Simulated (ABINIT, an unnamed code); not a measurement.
## CdTe (F-43m): from Born charge to LO-TO splitting

Aim: work out the LO frequency and the static dielectric constant of CdTe (F-43m) from one linear-response run, then check them.

Calculated with ABINIT 10.8.3; DFT LDA, scalar-relativistic, plane waves, JTH PAW pseudopotentials.

## 1. The relaxed structure

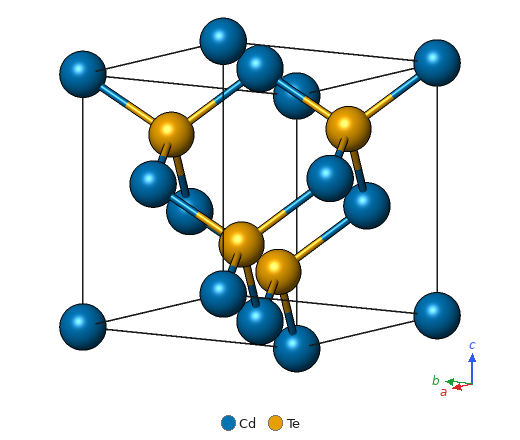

The cell as given, from a free direction (cadmium blue, tellurium orange). This picture shows the conventional cell, with its axes. Bonds to atoms that aren't drawn are left out. Some periodic images of atoms are drawn too.

Coordinates:

```cif
data_structure
_symmetry_space_group_name_H-M 'P 1'
_symmetry_Int_Tables_number 1
_cell_length_a 4.5359
_cell_length_b 4.5359
_cell_length_c 4.5359
_cell_angle_alpha 60.000
_cell_angle_beta 60.000
_cell_angle_gamma 60.000
_cell_volume 65.99
loop_
_atom_site_label
_atom_site_type_symbol
_atom_site_fract_x
_atom_site_fract_y
_atom_site_fract_z
_atom_site_occupancy
Cd1 Cd 0.00000 0.00000 0.00000 1
Te2 Te 0.25000 0.25000 0.25000 1
```

This is the cell after its relaxation at this level of theory, not the database cell from which that began.

## 2. What the response run gave

A linear-response run on the relaxed cell, with the response to an electric field; only its zone-centre results are used. Cutoff 18 Ha, k mesh 4×4×4 with shifts.

Numbers of over 12 decimals in the logs are rounded to 6 here.

What it wrote:

```text
[banners, grids, parts of the stress and lines that vanish by symmetry left out]
- input  file    -> dfpt_gamma.abi
- output file    -> dfpt_gamma.abo
- root for input  files -> dfpt_gammai
[...]
DATASET    1 : space group F-4 3 m (#216); Bravais cF (face-center cubic)
[...]
nfft =       46656          nkpt =         128
[...]
DATASET    2 : space group F-4 3 m (#216); Bravais cF (face-center cubic)
[...]
nfft =       46656          nkpt =         128
[...]
== DATASET  1 ==================================================================
[...]
cutoff_energies: {ecut:  18.0, pawecutdg:  36.0, }
[...]
Perturbation : derivative vs k along direction   1
[...]
-ETOT  1  -22.079025094154     -2.208E+01 5.207E-01 0.000E+00
 ETOT  2  -22.152797409997     -7.377E-02 6.169E-02 0.000E+00
 ETOT  3  -22.155985552876     -3.188E-03 5.860E-03 0.000E+00
 ETOT  4  -22.156511538488     -5.260E-04 6.067E-04 0.000E+00
 ETOT  5  -22.156678631276     -1.671E-04 1.832E-04 0.000E+00
[...]
At SCF step   64   max residual=  9.99E-21 < tolwfr=  1.00E-20 =>converged.
[...]
Perturbation : derivative vs k along direction   2
[...]
-ETOT  1  -22.079025093991     -2.208E+01 5.207E-01 0.000E+00
[...]
At SCF step   64   max residual=  9.99E-21 < tolwfr=  1.00E-20 =>converged.
[...]
Perturbation : derivative vs k along direction   3
[...]
-ETOT  1  -22.079025093828     -2.208E+01 5.207E-01 0.000E+00
[...]
At SCF step   64   max residual=  1.00E-20 < tolwfr=  1.00E-20 =>converged.
[...]
== DATASET  2 ==================================================================
[...]
cutoff_energies: {ecut:  18.0, pawecutdg:  36.0, }
[...]
Perturbation : displacement of atom   1   along direction   1
[...]
-ETOT  1   1060.0913276894     -3.986E+03 3.001E+00 5.559E+06
[...]
At SCF step   36       vres2   =  2.13E-12 < tolvrs=  1.00E-10 =>converged.
[...]
Perturbation : displacement of atom   2   along direction   1
[...]
-ETOT  1   48.683980287831     -8.416E+01 2.215E+00 2.656E+05
[...]
At SCF step   34       vres2   =  2.05E-11 < tolvrs=  1.00E-10 =>converged.
[...]
Perturbation : homogeneous electric field along direction   1
[...]
-ETOT  1  -221.71213744283     -2.217E+02 6.191E+01 7.336E+04
[...]
ETOT 39  -237.62405230970     -7.418E-12 1.068E-11 1.841E-10
 ETOT 40  -237.62405230969      5.372E-12 6.400E-12 1.385E-11
 At SCF step   40       vres2   =  1.38E-11 < tolvrs=  1.00E-10 =>converged.
[...]
Dielectric tensor, in cartesian coordinates,
[...]
1    4   1    4         9.3195990875        -0.0000000000
   1    4   2    4        -0.0000000000        -0.0000000000
   1    4   3    4        -0.0000000000        -0.0000000000
   2    4   1    4        -0.0000000000        -0.0000000000
   2    4   2    4         9.3195990875        -0.0000000000
   2    4   3    4        -0.0000000000        -0.0000000000
   3    4   1    4        -0.0000000000        -0.0000000000
   3    4   2    4        -0.0000000000        -0.0000000000
   3    4   3    4         9.3195990875        -0.0000000000
  Effective charges, in cartesian coordinates,
[...]
1    1   1    4         2.1488583223         0.0000000000
   2    1   1    4         0.0000000000         0.0000000000
   3    1   1    4        -0.0000000000         0.0000000000
   1    2   1    4        -2.1770361285         0.0000000000
   2    2   1    4        -0.0000000000         0.0000000000
[...]
Effective charges, in cartesian coordinates,
[...]
2    4   1    2        -0.0000000000         0.0000000000
   3    4   1    2        -0.0000000000         0.0000000000
   1    4   2    2        -0.0000000000         0.0000000000
   2    4   2    2        -2.1770412261         0.0000000000
   3    4   2    2         0.0000000000         0.0000000000
   1    4   3    2        -0.0000000000         0.0000000000
   2    4   3    2         0.0000000000         0.0000000000
   3    4   3    2        -2.1770412264         0.0000000000
  Warning: The rigid-atom proper piezoelectric tensor
[...]
Phonon wavevector (reduced coordinates) :  0.00000  0.00000  0.00000
 Phonon energies in Hartree :
[...]
Phonon frequencies in cm-1    :
- -5.999178E+00 -5.999178E+00 -5.999178E+00  1.495265E+02  1.495265E+02
-  1.495265E+02
  Phonon at Gamma, with non-analyticity in the
[...]
Phonon energies in Hartree :
[...]
Phonon frequencies in cm-1    :
- -5.999178E+00 -5.999178E+00 -5.980404E+00  1.495265E+02  1.495265E+02
-  1.691641E+02
  Phonon at Gamma, with non-analyticity in the
[...]
Phonon energies in Hartree :
[...]
Phonon frequencies in cm-1    :
- -5.999178E+00 -5.999178E+00 -5.980404E+00  1.495265E+02  1.495265E+02
-  1.691641E+02
  Phonon at Gamma, with non-analyticity in the
[...]
Phonon energies in Hartree :
[...]
Phonon frequencies in cm-1    :
- -5.999178E+00 -5.999178E+00 -5.980404E+00  1.495265E+02  1.495265E+02
-  1.691641E+02
[...]
fcart2     0.0000000000E+00  0.0000000000E+00  0.0000000000E+00
           strten2     0.0000000000E+00  0.0000000000E+00  0.0000000000E+00
================================================================================
```

| quantity | value |
| --- | --- |
| cell volume Ω (Å³) | 65.989 |
| mass of Cd (u) | 112.414 |
| mass of Te (u) | 127.600 |
| Born charge of Cd, raw (e) | 2.149 |
| Born charge of Te, raw (e) | -2.177 |
| ε∞ | 9.320 |
| ω(TO) after the sum rule (cm⁻¹) | 149.6 |

## 3. The calculation

The charges must sum to zero over the cell; taking off their mean, -0.014 e, leaves Z* = 2.163 e on Cd. In the polar mode Cd moves against Te, so the reduced mass is μ = 112.41 × 127.60 / 240.01 = 59.763 u.

A longitudinal wave builds up a field that adds to the restoring force: ω(LO)² = ω(TO)² + 4π Z*² / (μ Ω ε∞), in Hartree atomic units. With μ = 108942 electron masses and Ω = 445.32 bohr³ the second term is 1.3003e-07 Ha², or 6263 cm⁻² (1 Ha = 219474.6 cm⁻¹).

So ω(LO) = √(22392 + 6263) = 169.3 cm⁻¹, and by the Lyddane-Sachs-Teller relation ε₀ = ε∞ (ω(LO)/ω(TO))² = 11.93.

## 4. Check against the program

The analysis program adds the same non-analytic term to the full matrix.

What it wrote:

```text
[banners, grids, parts of the stress and lines that vanish by symmetry left out]
-outvars_anaddb: echo values of input variables ----------------------

 Flags :
[...]
Dielectric Tensor and Effective Charges
[...]
Effective charge tensors after
[...]
Phonon wavevector (reduced coordinates) :  0.00000  0.00000  0.00000
 Phonon energies in Hartree :
[...]
Phonon energies in meV     :
-  0.000000E+00  0.000000E+00  0.000000E+00  1.855350E+01  1.855350E+01
-  1.855350E+01
 Phonon frequencies in cm-1    :
-  0.000000E+00  0.000000E+00  0.000000E+00  1.496441E+02  1.496441E+02
-  1.496441E+02
 Phonon frequencies in Thz     :
-  0.000000E+00  0.000000E+00  0.000000E+00  4.486217E+00  4.486217E+00
-  4.486217E+00
 Phonon energies in Kelvin  :
-  0.000000E+00  0.000000E+00  0.000000E+00  2.153045E+02  2.153045E+02
-  2.153045E+02
[...]
-  1  0.00000000E+00  0.00000000E+00 -1.51183527E-03
-     0.00000000E+00  0.00000000E+00  0.00000000E+00
-  2  0.00000000E+00  0.00000000E+00 -1.51183464E-03
-     0.00000000E+00  0.00000000E+00  0.00000000E+00
[...]
-  1  0.00000000E+00 -1.51183527E-03  0.00000000E+00
-     0.00000000E+00  0.00000000E+00  0.00000000E+00
-  2  0.00000000E+00 -1.51183464E-03  0.00000000E+00
-     0.00000000E+00  0.00000000E+00  0.00000000E+00
[...]
-  1  1.51183527E-03  0.00000000E+00  0.00000000E+00
-     0.00000000E+00  0.00000000E+00  0.00000000E+00
-  2  1.51183464E-03  0.00000000E+00  0.00000000E+00
-     0.00000000E+00  0.00000000E+00  0.00000000E+00
[...]
-  1  0.00000000E+00  0.00000000E+00  1.61073918E-03
-     0.00000000E+00  0.00000000E+00  0.00000000E+00
-  2  0.00000000E+00  0.00000000E+00 -1.41900374E-03
-     0.00000000E+00  0.00000000E+00  0.00000000E+00
[...]
-  1  0.00000000E+00  1.61073918E-03  0.00000000E+00
-     0.00000000E+00  0.00000000E+00  0.00000000E+00
-  2  0.00000000E+00 -1.41900374E-03  0.00000000E+00
-     0.00000000E+00  0.00000000E+00  0.00000000E+00
[...]
-  1  1.61073918E-03  0.00000000E+00  0.00000000E+00
-     0.00000000E+00  0.00000000E+00  0.00000000E+00
-  2 -1.41900374E-03  0.00000000E+00  0.00000000E+00
-     0.00000000E+00  0.00000000E+00  0.00000000E+00
[...]
-     1          0.000000     0.000000    -0.000001     0.000001
-     2          0.000000    -0.000001    -0.000000     0.000001
-     3          0.000001     0.000000    -0.000000     0.000001
-     4         -0.000000    -0.000000     3.052762     3.052762
-     5          0.000096     3.052762     0.000000     3.052762
-     6          3.052762    -0.000096     0.000000     3.052762
[...]
-   1     Real    0.0000E+00  0.0000E+00  0.0000E+00  0.0000E+00  0.0000E+00  0.0000E+00  0.0000E+00
[...]
-  2.098845E+01
 Phonon frequencies in cm-1    :
-  0.000000E+00  0.000000E+00  0.000000E+00  1.496441E+02  1.496441E+02
-  1.692832E+02
 Phonon frequencies in Thz     :
-  0.000000E+00  0.000000E+00  0.000000E+00  4.486217E+00  4.486217E+00
-  5.074984E+00
 Phonon energies in Kelvin  :
-  0.000000E+00  0.000000E+00  0.000000E+00  2.153045E+02  2.153045E+02
-  2.435608E+02
[...]
-  1  0.00000000E+00  0.00000000E+00 -1.51183527E-03
-     0.00000000E+00  0.00000000E+00  0.00000000E+00
-  2  0.00000000E+00  0.00000000E+00 -1.51183464E-03
-     0.00000000E+00  0.00000000E+00  0.00000000E+00
[...]
Phonon at Gamma, with non-analyticity in the
[...]
Phonon energies in Hartree :
[...]
Phonon energies in meV     :
-  0.000000E+00  0.000000E+00  0.000000E+00  1.855350E+01  1.855350E+01
-  2.098845E+01
 Phonon frequencies in cm-1    :
-  0.000000E+00  0.000000E+00  0.000000E+00  1.496441E+02  1.496441E+02
-  1.692832E+02
 Phonon frequencies in Thz     :
-  0.000000E+00  0.000000E+00  0.000000E+00  4.486217E+00  4.486217E+00
-  5.074984E+00
 Phonon energies in Kelvin  :
-  0.000000E+00  0.000000E+00  0.000000E+00  2.153045E+02  2.153045E+02
-  2.435608E+02
[...]
Phonon at Gamma, with non-analyticity in the
[...]
Phonon energies in Hartree :
[...]
Phonon energies in meV     :
-  0.000000E+00  0.000000E+00  0.000000E+00  1.855350E+01  1.855350E+01
-  2.098845E+01
 Phonon frequencies in cm-1    :
-  0.000000E+00  0.000000E+00  0.000000E+00  1.496441E+02  1.496441E+02
-  1.692832E+02
 Phonon frequencies in Thz     :
-  0.000000E+00  0.000000E+00  0.000000E+00  4.486217E+00  4.486217E+00
-  5.074984E+00
 Phonon energies in Kelvin  :
-  0.000000E+00  0.000000E+00  0.000000E+00  2.153045E+02  2.153045E+02
-  2.435608E+02
[...]
-  1  4.10862429E-07 -1.51183472E-03 -1.19423017E-06
-     0.00000000E+00  0.00000000E+00  0.00000000E+00
-  2  4.10816014E-07 -1.51183413E-03 -1.19427591E-06
-     0.00000000E+00  0.00000000E+00  0.00000000E+00
[...]
-  1  1.51183516E-03  4.10571138E-07  3.06636418E-07
-     0.00000000E+00  0.00000000E+00  0.00000000E+00
-  2  1.51183457E-03  4.10617206E-07  3.06682529E-07
-     0.00000000E+00  0.00000000E+00  0.00000000E+00
[...]
-  1  1.80528012E-04  1.03791930E-03 -1.21844731E-03
-     0.00000000E+00  0.00000000E+00  0.00000000E+00
-  2 -1.59038738E-04 -9.14369872E-04  1.07340861E-03
-     0.00000000E+00  0.00000000E+00  0.00000000E+00
[...]
-  1  1.30271387E-03 -8.07698781E-04 -4.95015092E-04
-     0.00000000E+00  0.00000000E+00  0.00000000E+00
-  2 -1.14764444E-03  7.11553807E-04  4.36090634E-04
-     0.00000000E+00  0.00000000E+00  0.00000000E+00
[...]
Direction                     Dielectric constant
[...]
0.00000   0.00000   1.00000     11.92630548
   1.00000   1.00000   1.00000     11.92630548
-
```

| quantity | by hand | program |
| --- | --- | --- |
| ω(LO) (cm⁻¹) | 169.3 | 169.3 |
| ε₀ | 11.93 | 11.93 |

## 5. Outcome

| Property | Result |
| --- | --- |
| TO mode | 149.6 cm⁻¹ |
| LO mode | 169.3 cm⁻¹ |
| static dielectric constant | 11.93 |

In words: The LO mode of CdTe (F-43m) lies at 169 cm⁻¹, 20 cm⁻¹ above the TO mode; the formula meets the program within 0.1 cm⁻¹, as it must for a cubic crystal with one polar mode. ω(LO)² − ω(TO)² goes with Z*²/ε∞: an error of 5 % in ε∞ would move the LO mode by 0.9 cm⁻¹, and semilocal functionals tend to overestimate ε∞. The raw charges miss their sum by 0.028 e, a sign that the k mesh is short for the field response, so ε∞ may be some per cent too high. These are harmonic values at zero temperature, at the volume of this functional, for the structure held cubic; stability elsewhere in the zone is no part of this calculation.

Wall times in the study that this comes from, which may hold more runs than are used here (ABINIT, LDA, CdTe, 2 atoms, k-mesh 4×4×4, cutoff 18 Ha), on shared hosts:

| run | hardware | wall time |
| --- | --- | --- |
| single point | 2 MPI ranks of Intel Xeon at 2.70GHz | 19 s |
| zone-centre linear response | 2 MPI ranks of Intel Xeon at 2.70GHz | 20 min |
| zone-centre analysis | 1 thread of Intel Xeon at 2.70GHz | 0.74 s |

Each time is that of one step. Some steps read the files of earlier runs, which need not all be listed here.

[Host names and launcher messages were left out of these logs when they were recorded.]

[Logs are printed without paths, hosts, clocks, repeated set-up lines and the standing remarks that a program may print on its own settings, such as how far it seeks lower states.]

[Hosts, paths, dates, database ids (printed as entryN), source tags and the programs' standing remarks are cut or masked in the printed files.]
